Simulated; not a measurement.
# Monolayer InCl: surface electronic structure, part 2 of 3

Aim: the bands that angle-resolved photoemission would see on monolayer InCl, and the vacuum level.

DFT, PBEsol, plane-wave PAW, default files, scalar-relativistic (the session's first sound run).

So far, gap on the k-mesh (eV): step 3 (relaxation) 2.80.

## Step 4: Layer-resolved bands, DOS and potential

The main run: bands along the zone's path, the projected DOS and the planar potential.

input.yaml

```yaml
crystal:
  lattice:
    - [4.3683854164, 0.0, 0.0]
    - [0.0, 4.345566814, 0.0]
    - [0.0, 0.0, 18.393075698]
  atoms:
    - { symbol: In, position: [0.7584920524, 0.0, 0.5944306405] }
    - { symbol: Cl, position: [0.2575079476, 0.5, 0.5586704951] }
    - { symbol: Cl, position: [0.7575079476, 0.0, 0.4413295049] }
    - { symbol: In, position: [0.2584920524, 0.5, 0.4055693595] }
kpoints:
  mp_grid: { grid: [6, 6, 1] }
scf:
  occupations: { method: fermi_dirac, width: 0.02 }
  n_extra_bands: 8
hamiltonian:
  xc: pbesol
  pseudopotentials: { kind: paw }
output:
  forces: true
  write_potential: true
  volumetric_format: []
  efg: { contact_densities: true }
  dos:
    projected: true
    de: 0.05
    e_range: [-30, 12]
    method: { smearing: { sigma: 0.12, scheme: gaussian } }
  eigenstates:
    kpoints:
      - [0.5, 0.0, 0.0]
      - [0.45833333, 0.0, 0.0]
      - [0.41666667, 0.0, 0.0]
      - [0.375, 0.0, 0.0]
      - [0.33333333, 0.0, 0.0]
      - [0.29166667, 0.0, 0.0]
      # [... 40 more points ...]
      - [0.5, 0.08333333, 0.0]
      - [0.5, 0.04166667, 0.0]
    e_range: [-8.0, 6.0]
    unfold:
      supercell_matrix: [[1, 0, 0], [0, 1, 0], [0, 0, 1]]
      layers:
        axis: 3
        edges: [0.190289, 0.453881, 0.546119, 0.546663, 0.809711]
```

Command:

```console
> dft run input.yaml --threads 2 --pin off --max-ram 4096MiB --backend cpu --events-out ev --progress --plain --runs-dir out
```

Numbers of over 12 decimals in the logs are rounded to 6 here.

The program printed:

```text
[...]
In: output.efg is read without spin–orbit coupling, which moves field gradients at and beside such atoms by some per cent and up to a factor of two; PAW files take it under magnetization.noncollinear and magnetization.spin_orbit
[...]
Crystal: 4 atoms, lattice volume = 349.158 Å³
Basis set: ecut = 420 eV, 6853 PW (Γ), exchange–correlation on 60×60×250 points (8 copies of the dense FFT grid, shifted against one another)
Bands: 28, of which v1, the nominal top of the filled ones, is band 20 counted from 1 (19 counted from 0)
Symmetry: 4 space group operations
[...]
k-points: 16 of 36 (time reversal used)
[...]
SCF iter   1: F=—  HF=-13175.251720 eV  |F-HF|=—  |Δ(HF+E_count)|=         —  Δρ=2.47e-3  dr2=3.79e-2  ethr=1.77e-3  ⟨swp⟩=8.4  Hψ=2296  notcnv=0
[...]
SCF iter   7: F=-13175.241256 eV  HF=-13175.241256 eV  |F-HF|=6.59e-9  |Δ(HF+E_count)|=   2.86e-7  Δρ=1.17e-6  dr2=6.81e-9  ethr=2.50e-10  ⟨swp⟩=15.6  Hψ=3534  notcnv=0
SCF 1 converged in 7 iterations: F = -13175.241256 eV  dr2 = 6.81e-9
[...]
NSCF: frozen V_eff on 48 k-points
[...]
SCF converged after 7 iterations
Free energy (F): -13175.241256 eV
[...]
Internal energy: -13175.241256 eV  (E = F + TS)
E sigma→0 (E₀):  -13175.241256 eV
Fermi energy:    -0.683554 eV
[...]
--- Forces (eV/Å), atoms counted from 1 ---
  atom   1  In    -0.00062161    -0.00000000    -0.17250098
  atom   2  Cl     0.00062162     0.00000000     0.00497805
  atom   3  Cl     0.00062162     0.00000000    -0.00497805
  atom   4  In    -0.00062161    -0.00000000     0.17250098
  max |Σ_I F_I| component: 1.02e-8 eV/Å
--- PAW observables at the nuclei: V_zz in 10²¹ V/m², potentials from the cell's mean, atoms counted from 1 ---
  atom   1  In V_zz =    -5.761734   η = 0.0138   by run symmetry: allowed
            electrostatic potential = -7926.807008 V   contact ρ = 1131500.902134 e/Å³
  atom   2  Cl V_zz =    +0.262084   η = 0.3371   by run symmetry: allowed
            electrostatic potential = -1767.901271 V   contact ρ = 24019.568172 e/Å³
  atom   3  Cl V_zz =    +0.262084   η = 0.3371   by run symmetry: allowed
            electrostatic potential = -1767.901271 V   contact ρ = 24019.568172 e/Å³
  atom   4  In V_zz =    -5.761734   η = 0.0138   by run symmetry: allowed
            electrostatic potential = -7926.807008 V   contact ρ = 1131500.902134 e/Å³
--- Band table (eV; the first three rows and the last of 16) ---
  k-point 0: bands = [... 16 lower, -4.4671, -3.9620, -3.9453, -2.3359, 1.1169, 1.8663, 3.3122, 3.7632, ... 4 higher]
  k-point 1: bands = [... 16 lower, -4.4985, -3.9377, -3.2407, -2.3355, 1.3384, 1.8764, 2.7102, 3.0804, ... 4 higher]
  k-point 2: bands = [... 16 lower, -4.2087, -3.9336, -2.4042, -2.2667, 0.9948, 1.5921, 2.0374, 2.6882, ... 4 higher]
  k-point 15: bands = [... 16 lower, -4.5240, -4.5240, -3.0319, -3.0319, 2.2383, 2.2383, 2.6824, 2.6824, ... 4 higher]
```

Wall time 23 s (2 threads of Arm Neoverse V2, shared host); peak memory 0.66 GiB.

This step gave:

* free energy: -13175.2413 eV
* Fermi energy: -0.6836 eV
* zero of energy: valence-band maximum
* share of occupied states in no projected shell: 0.0017 of the occupied states in the window
* upper vacuum level less the lowest empty level (Kohn–Sham affinity): 2.564 eV
* gap on the path: 2.742 eV

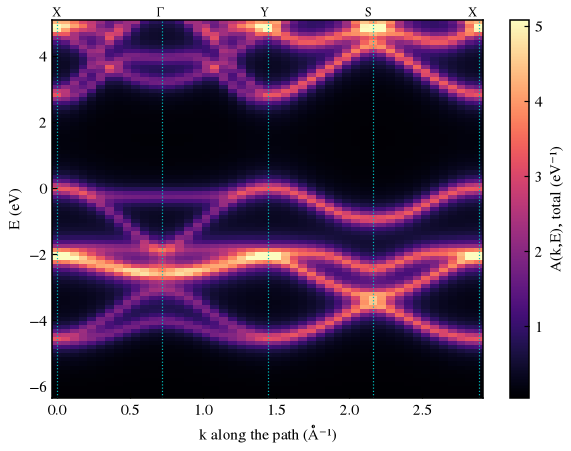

A(k,E), total over k along the path and E. Zero: valence-band maximum.

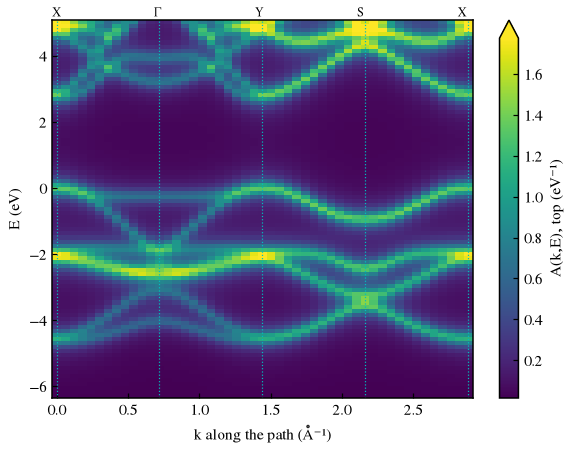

A(k,E), top over k along the path and E. Zero: valence-band maximum.

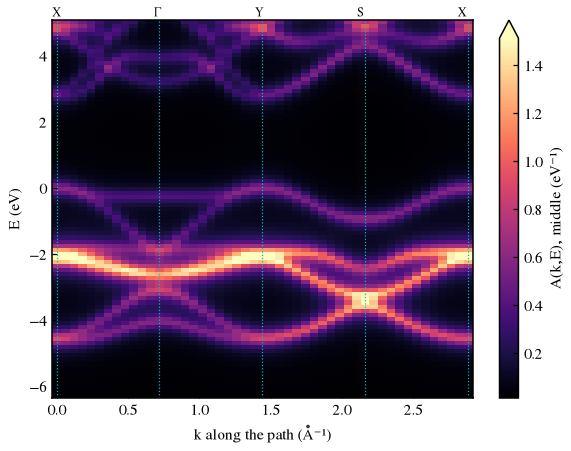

A(k,E), middle over k along the path and E. Zero: valence-band maximum.

Peaks of A(k,E) at the labelled points: for each region the eleven nearest the zero at most, each over 6 % of that point's highest, and the highest may be left out; weight and spread sum the levels within three half widths or 0.3 eV, so near peaks share levels. Peaks of the spectral function, the first 40 of 68 rows:

```tsv
point	weight on	E (eV)	A (1/eV)	weight near the peak	rms spread of levels (eV)
X	total	-4.55	3.235	2	0
X	total	-2.05	5.661	4	0.074
X	total	0.01	3.274	2	0
X	total	2.83	3.277	2	0
X	total	4.87	5.296	4	0.094
X	top	-4.55	1.153	0.713	0
X	top	-2.03	1.846	1.3	0.074
X	top	0.01	1.327	0.814	0
X	top	2.83	1.398	0.855	0
X	top	4.89	2.157	1.63	0.094
X	middle	-4.55	0.915	0.565	0
X	middle	-2.07	1.951	1.38	0.073
X	middle	0.01	0.605	0.364	0
X	middle	2.83	0.469	0.283	0
X	middle	4.83	0.938	0.703	0.093
Γ	total	-4.03	1.785	1	0
Γ	total	-3.07	2.374	3	0.226
Γ	total	-2.61	4.304	4	0.264
Γ	total	-1.87	3.685	3	0.242
Γ	total	-0.25	1.705	1	0
Γ	total	3.21	1.769	1	0
Γ	total	3.95	1.814	1	0
Γ	top	-4.03	0.595	0.333	0
Γ	top	-3.07	0.739	0.959	0.22
Γ	top	-2.59	1.51	1.392	0.258
Γ	top	-1.87	1.372	1.177	0.248
Γ	top	-0.25	0.653	0.385	0
Γ	top	3.21	0.707	0.405	0
Γ	top	3.95	0.676	0.376	0
Γ	middle	-4.03	0.588	0.331	0
Γ	middle	-3.09	0.887	1.065	0.234
Γ	middle	-2.63	1.268	1.197	0.26
Γ	middle	-1.87	0.913	0.63	0.209
Γ	middle	-0.25	0.392	0.229	0
Γ	middle	3.21	0.299	0.168	0
Γ	middle	3.95	0.324	0.181	0
Y	total	-4.53	3.236	2	0
Y	total	-2.05	5.789	4	0.067
Y	total	0.01	3.275	2	0
Y	total	2.81	3.281	2	0
```

The DOS has structure finer than the step of the table below, so its rows give means over 1 eV, whole bins alone (the curve runs from -16.0 to 5.78 eV). Peaks (eV: height): total -14.0: 14.2, -12.8: 69.9, -2.0: 8.98; In 4d -12.8: 69.0; Cl 3p -4.0: 2.78, -2.4: 6.90, -2.0: 8.35, -0.2: 3.09; In 5s -4.3: 2.30, -2.4: 0.488, -0.8: 1.86, -0.2: 3.28; In 5p 3.5: 3.96, 4.5: 6.63, 5.0: 6.20, 5.4: 5.58.

The DOS by E, zero at the valence-band maximum; means over each step; values in states/eV/cell:

```tsv
E (eV)	total	In 4d	Cl 3p	In 5s	In 5p	Cl 3s
-15	0.00113	0	0	6.0e-5	9.6e-5	9.6e-4
-14	4.00	0.350	0.00235	0.0493	0.279	3.32
-13	19.9	19.6	0.0250	0.00257	0.0215	0.320
-12	0.0712	0.0620	6.9e-5	4.2e-5	3.5e-4	0.00864
-11	0	0	0	0	0	0
-10	0	0	0	0	0	0
-9	0	0	0	0	0	0
-8	0	0	0	0	0	0
-7	0	0	0	0	0	0
-6	0	0	0	0	0	0
-5	0.411	4.0e-4	0.217	0.185	0.00688	0.00190
-4	3.39	0.00353	1.79	1.35	0.183	0.0525
-3	2.59	0.00561	2.01	0.203	0.354	0.0127
-2	5.66	0.0142	5.09	0.119	0.406	0.00857
-1	1.48	9.1e-4	0.620	0.737	0.104	0.00994
0	2.46	9.1e-4	1.04	1.14	0.262	0.00989
1	0	0	0	0	0	0
2	3.5e-4	0	2.0e-5	0	2.9e-4	3.2e-5
3	1.86	3.1e-4	0.0757	0.0481	1.57	0.113
4	3.54	8.9e-4	0.326	0.0737	2.88	0.0925
5	5.84	9.7e-4	0.596	0.0565	4.65	0.0381
```

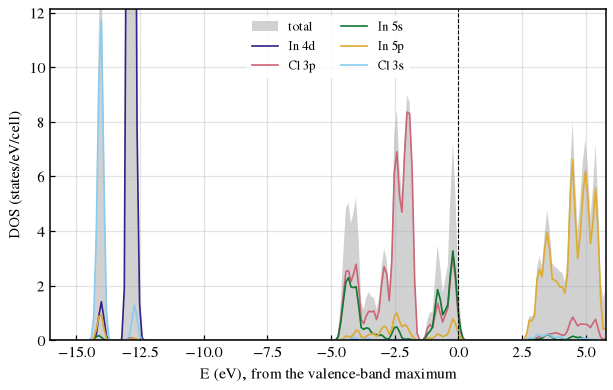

DOS, plotted against E. The peaks of deep states run off the scale.

This run's widths, added to any smearing of the DOS itself: Gaussian 0.6 eV, Lorentzian 0.1 eV plus 0.08 an eV of depth. Table of intensity by binding energy, zero at the valence-band maximum; values in % of the maximum within 13 eV:

```tsv
binding energy (eV)	21.2 eV	40.8 eV	60 eV	1486.7 eV	9251.7 eV
0	22.9	1.09	1.20	4.20	31.0
2	95.3	2.28	3.43	6.78	9.78
4	31.3	1.49	1.75	4.84	29.1
6	1.50	0.859	0.870	1.03	2.10
8	0.422	1.63	1.63	1.71	2.14
10	0.206	4.62	4.61	4.72	5.23
12	-	40.6	40.6	40.6	40.6
14	-	29.1	28.6	34.3	61.2
16	-	-	-	-	-
```

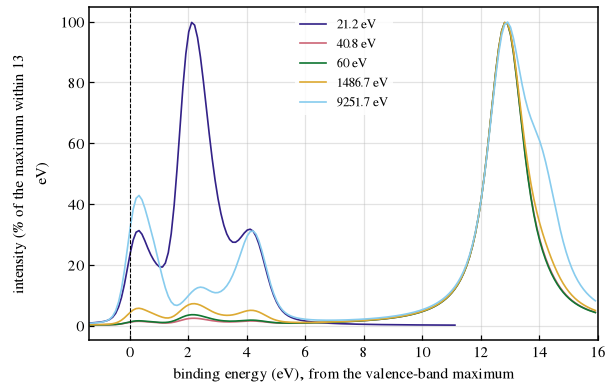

Intensity against binding energy.

Maxima picked by a test of local sharpness, so broad peaks and shoulders can be missing; peaks within 0.45 eV of a curve's cut are left out. Valence peaks, by row:

```tsv
photon energy (eV)	binding energy (eV)	height (% of the maximum within 13 eV)	main shell	its share (%)
21.2	4.093	31.75	Cl 3p	98.49
21.2	2.143	100	Cl 3p	98.76
21.2	0.2934	31.37	Cl 3p	96.78
40.8	12.84	100	In 4d	99.22
60	12.84	100	In 4d	99.42
1487	12.84	100	In 4d	97.15
1487	4.143	5.031	In 5s	45.18
1487	2.193	7.232	Cl 3p	81.19
1487	0.2934	5.716	In 5s	56.76
9252	12.89	100	In 4d	85.89
9252	4.193	31.25	In 5s	88.95
9252	2.443	12.66	In 5s	47.96
9252	0.2934	42.91	In 5s	91.8
```

From the valence-band maximum. The planar mean, electrostatic potential by z:

```tsv
z (Å)	planar mean, electrostatic potential (eV)
0	5.31
2	5.31
4	5.30
6	4.73
8	-6.00
10	-2.14
12	3.69
14	5.30
16	5.31
18	5.31
```

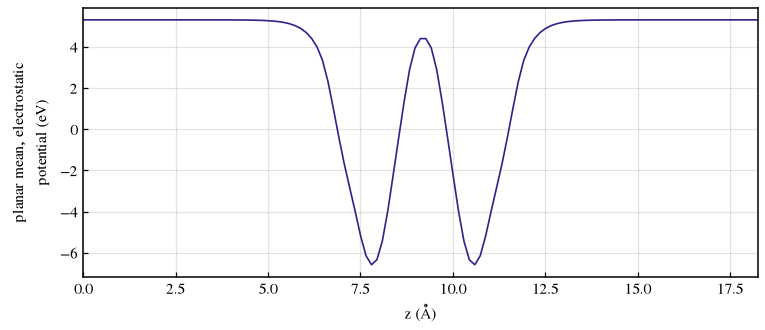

Planar mean, electrostatic potential against z.

Shapes are the site's partial DOS without matrix elements, which overweights lines from ligand s bands. The intensity by emission energy less the core level's binding energy, zero at the valence-band maximum; read off at these points; values in % of the unpolarised maximum:

```tsv
emission energy less the core level's binding energy (eV)	Cl K-beta	Cl K-beta, E along x	Cl K-beta, E along y	Cl K-beta, E along z	Cl L2,3
-16.0	0.243	0.238	0.238	0.254	10.5
-15.0	0.307	0.296	0.295	0.329	35.6
-14.0	0.426	0.403	0.402	0.472	99.4
-13.0	0.623	0.587	0.585	0.698	38.7
-12.0	0.595	0.571	0.570	0.644	14.0
-11.0	0.625	0.613	0.612	0.651	5.44
-10.0	0.776	0.764	0.763	0.800	2.93
-9.0	1.04	1.03	1.02	1.07	1.85
-8.0	1.51	1.48	1.48	1.56	1.28
-7.0	2.43	2.37	2.36	2.54	0.953
-6.0	4.79	4.65	4.61	5.13	0.773
-5.0	15.5	14.7	14.5	17.2	0.918
-4.0	38.5	36.6	36.6	42.4	3.15
-3.0	59.0	60.7	60.3	56.0	1.28
-2.2	99.7	101	101	97.1	1.06
-2.0	95.9	98.5	99.3	90.0	0.880
-1.0	34.9	36.2	36.4	32.1	0.989
0.0	26.6	25.2	25.0	29.6	0.874
1.0	5.52	5.44	5.42	5.69	0.224
```

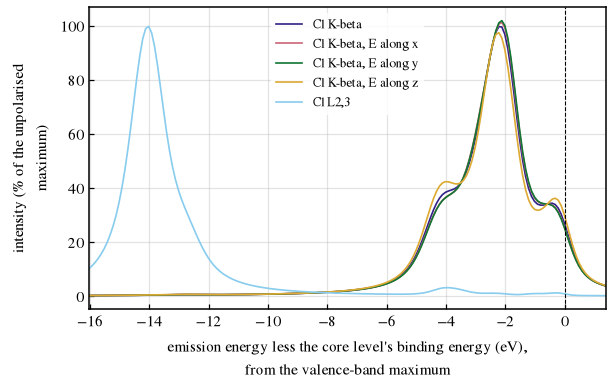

Intensity, plotted against emission energy less the core level's binding energy.

Shapes are the site's partial DOS without matrix elements, which overweights lines from ligand s bands. Emission peaks, by row:

```tsv
line	energy (eV)	height (%)
Cl K-beta	-2.193	100
Cl K-beta	-0.4434	34.43
Cl K-beta, E along x	-2.143	101.4
Cl K-beta, E along y	-2.143	102
Cl K-beta, E along z	-3.993	42.41
Cl K-beta, E along z	-2.243	97.61
Cl K-beta, E along z	-0.3434	36.28
Cl L2,3	-14.04	100
```

Table of broadened DOS, unweighted empty DOS by E, zero at the valence-band maximum; read off at these points:

```tsv
E (eV)	broadened DOS, unweighted empty DOS (states/eV/cell)
1.50	0
2.00	0.00394
2.50	0.247
3.00	1.79
3.50	3.34
4.00	3.08
4.50	5.19
4.93	5.87
5.00	5.85
```

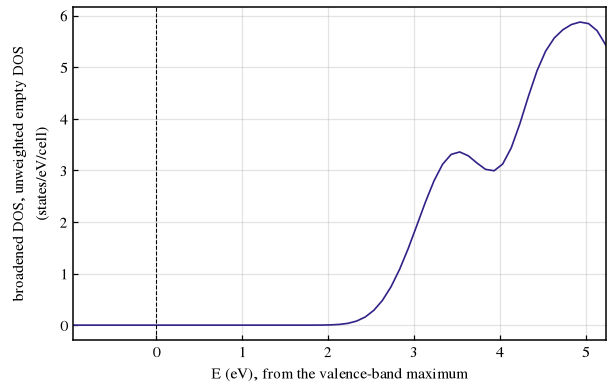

Broadened DOS, unweighted empty DOS, plotted against E.

Recipe: projected DOS times atomic cross section and asymmetry factor (linear light, 30° from the polarisation), occupied states only, Fermi edge at 77 K, a Lorentzian width of 0.1 eV growing by 0.08 eV per eV of binding energy, and a resolution of 0.6 eV. Each atom is damped by exp[−depth/(λ cos θ)], θ = 0° from the normal, λ from the universal curve. Curves are cut 10 eV under the photon energy, above any shell that the free atom's threshold puts out of reach, or at the lower edge of the window: 11.2 eV at 21.2 eV, 16 eV at 40.8 eV, 16 eV at 60 eV, 16 eV at 1486.7 eV and 16 eV at 9251.7 eV. Matrix elements of the solid and inelastic losses aren't modelled, nor non-dipole terms, which matter above 3 keV.

How the area divides among the shells (%):

```tsv
shell	21.2 eV	40.8 eV	60 eV	1486.7 eV	9251.7 eV
In 5s	0.0	0.5	0.4	3.2	24.8
In 5p	1.7	0.2	0.0	0.6	2.0
In 4d	0.0	95.1	94.8	83.2	47.4
Cl 3s	0.0	2.4	1.8	7.7	23.5
Cl 3p	98.3	1.7	3.1	5.3	2.2
```

Regions along c: top from 10.1 to 14.9 Å, middle from 8.3 to 10.0 Å. The top region's edge passes close to a layer, so the weights are only a guide.

States with weight above 0.08 nearest the zero at X of the zone, within the window kept, -4.6 to 5.1 eV (levels that the program groups as degenerate share a row):

```tsv
E (eV)	weight, total	weight, top	weight, middle
-4.55	2.00	0.71	0.56
-2.12	2.00	0.61	0.78
-1.97	2.00	0.69	0.60
0.00	2.00	0.81	0.36
2.83	2.00	0.85	0.28
4.77	2.00	0.78	0.40
4.96	2.00	0.85	0.30
```

States with weight above 0.08 nearest the zero at Γ of the zone, within the window kept, -4.6 to 5.1 eV (levels that the program groups as degenerate share a row):

```tsv
E (eV)	weight, total	weight, top	weight, middle
-4.03	1.00	0.33	0.33
-3.11	1.00	0.29	0.42
-2.64	1.00	0.34	0.32
-2.62	1.00	0.34	0.32
-2.38	1.00	0.43	0.13
-1.87	1.00	0.37	0.25
-1.85	1.00	0.37	0.25
-0.25	1.00	0.39	0.23
3.21	1.00	0.41	0.17
3.96	1.00	0.38	0.18
```

States with weight above 0.08 nearest the zero at Y of the zone, within the window kept, -4.6 to 5.1 eV (levels that the program groups as degenerate share a row):

```tsv
E (eV)	weight, total	weight, top	weight, middle
-4.54	2.00	0.71	0.57
-2.12	2.00	0.61	0.78
-1.99	2.00	0.69	0.60
0.00	2.00	0.81	0.36
2.80	2.00	0.86	0.28
4.78	2.00	0.78	0.40
4.92	2.00	0.85	0.30
```

States with weight above 0.08 nearest the zero at S of the zone, within the window kept, -4.6 to 5.1 eV (levels that the program groups as degenerate share a row):

```tsv
E (eV)	weight, total	weight, top	weight, middle
-3.54	2.00	0.66	0.66
-3.27	2.00	0.62	0.75
-2.43	2.00	0.78	0.43
-0.94	2.00	0.81	0.37
4.33	2.00	0.85	0.30
4.77	2.00	0.90	0.19
4.92	2.00	0.77	0.45
```

The largest force component on a free atom is 0.173 eV/Å. The relaxation held a dispersion term that this run leaves out, so the two needn't agree; the term doesn't enter the levels.

[end of part 2 of 3]

[Logs are printed without paths, hosts, clocks, repeated set-up lines and the standing remarks that a program may print on its own settings, such as how far it seeks lower states.]

[Hosts, paths, dates, database ids (printed as entryN), source tags and the programs' standing remarks are cut or masked in the printed files.]

[Maps of the electrostatic potential energy from the program leave out the sawtooth potential of an applied field or a dipole correction, so their vacuum need not be flat; work functions include it.]
